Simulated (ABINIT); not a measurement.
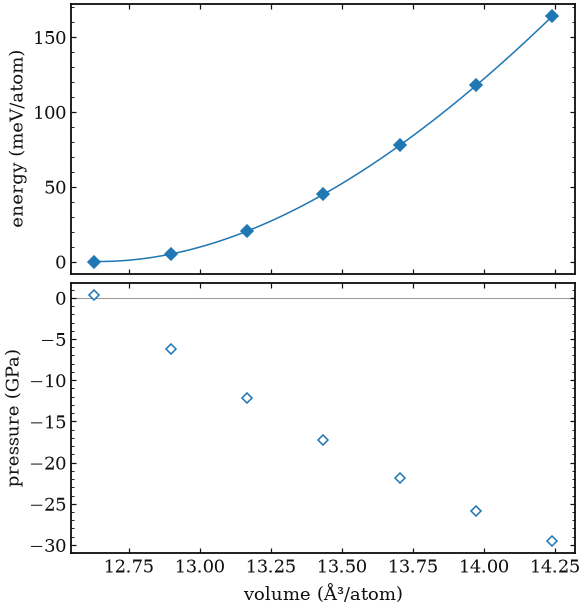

How it was computed, with ABINIT 10.8.3: plane-wave DFT, no spin polarisation; energies at scaled volumes of the given cell, shape and fractions fixed, counted from the fit's minimum, third-order Birch-Murnaghan fit. Level: LDA.

```
         setting                      value
          k mesh                      7×7×7
     occupations                Fermi–Dirac
  smearing width                    0.05 eV
      potentials           JTH PAW LDA v2.0
     wave cutoff                     517 eV
program settings  ecut fine grid 1034.03 eV
```

Cell as given: a = 4.065 Å, b = 4.065 Å, c = 4.065 Å, α = 90.00°, β = 90.00°, γ = 90.00°; 5 atoms.

Energy and pressure against volume for NbRu₃C, space group Pm-3m (No. 221).

A third-order Birch–Murnaghan fit gives V0 = 12.65 Å³/atom, B0 = 327 GPa and B′ = 4.7. The energy rises from 0 meV/atom at volume 12.63 Å³/atom to 164 meV/atom at 14.24 Å³/atom. The pressure falls from 0.31 GPa at volume 12.63 Å³/atom to −29.51 GPa at 14.24 Å³/atom, and changes sign near 12.64 Å³/atom.

Note: the fit and the printed pressures don't fully agree, or the minimum lies near the end of the range; pressures at fixed basis lie under the slope of the energies.

The LDA equation of state behind this (5 atoms in its input) needed 1.9 min (wall time) on 4 MPI ranks of Arm Neoverse V2. Launch command: `mpirun --bind-to none -np 4 abinit run.abi > log 2>&1`. The host was shared, so the time is rough.
